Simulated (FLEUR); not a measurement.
## BeCo: energy over the lowest against total spin moment, fitted and tested on a withheld row

System: BeCo, 1 Be and 1 Co in the cell, space group Pm-3m. Cell as run: a = 2.606, b = 2.606, c = 2.606 Å, angles 90.0, 90.0, 90.0°, 2 atoms. From the study “BeCo: energy against a fixed spin moment”.

Method: PBE; all-electron FLAPW, Dirac cores, scalar-relativistic bands (FLEUR MaX-R8.1). Settings shared by all rows: kmax 4 1/bohr, hist occupations, smearing width 0.05 eV, 14×14×14 k-mesh.

Results; the value marked ? is withheld:

```csv
total spin moment (μB a cell),energy over the lowest (meV a cell)
0,8.6
0.122,7.1
0.245,3.4
0.367,0.1
0.3785,0.0
0.489,3.1
0.612,11.9
0.734,?
0.856,63.8
0.978,109.5
```

What energy over the lowest should the row at total spin moment = 0.734 μB a cell hold? Fit a suitable law to the other rows.

**Law.** Time reversal makes the energy at fixed moment even in the moment, so it is expanded as a Landau series in M². In symbols, E = c0 + c2 M² + c4 M⁴ + c6 M⁶, with energy over the lowest in meV a cell.

**Fit.** Least squares on 9 rows gives c0 = 8.0834, c2 = -91.946, c4 = 307.038 and c6 = -104.819.

```csv
total spin moment (μB a cell),computed,fit,computed − fit
0,8.6,8.08,0.52
0.122,7.1,6.78,0.32
0.245,3.4,3.65,-0.25
0.367,0.1,1.01,-0.91
0.3785,0.0,0.90,-0.90
0.489,3.1,2.22,0.88
0.612,11.9,11.21,0.69
0.856,63.8,64.32,-0.52
0.978,109.5,109.31,0.19
```

The fit has a minimum at M = 0.404 μB a cell. Its quadratic term is negative, which makes M = 0 a maximum of the fitted curve.

**Prediction.** At total spin moment = 0.734 μB a cell the law predicts 31.28 meV a cell. The computed value is 29.7 meV a cell, 1.58 below the prediction (5.0 % of it). The row lies between fitted rows, so this is an interpolation. The miss is 2.5 times the rms residual of the fit, 0.64.

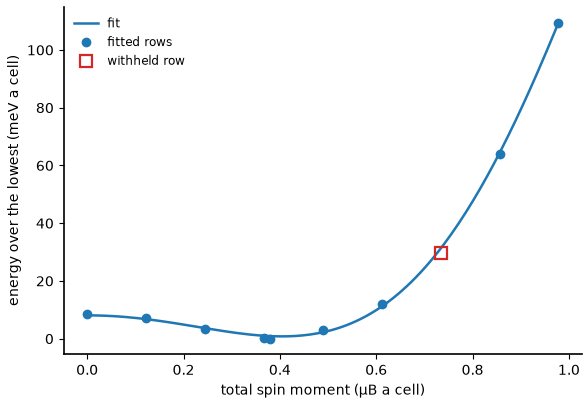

The rows, the fitted law and the withheld row.

Wall times in the study that this comes from, which may hold more runs than are used here (FLEUR, SCF, BeCo, 2 atoms, k-mesh 14×14×14), all on 4 MPI ranks of AMD EPYC 9R14 (Zen 4), shared host:

| level | runs | wall time |
| --- | --- | --- |
| PBE, LAPW, spin-polarised | 9 | 7.4 to 16 s each |
| PBE, LAPW | 1 | 6.2 s |

[Logs and program files are shortened in this print: banners, set-up blocks, solver, clock and traceback lines can be left out without a mark of their own.]

[Logs are printed without paths, hosts, clocks, repeated set-up lines and the standing remarks that a program may print on its own settings, such as how far it seeks lower states.]

[Hosts, paths, dates, database ids (printed as entryN), source tags and the programs' standing remarks are cut or masked in the printed files.]

[Where a cell is said to come from a database of computed structures, the database is the Materials Project.]
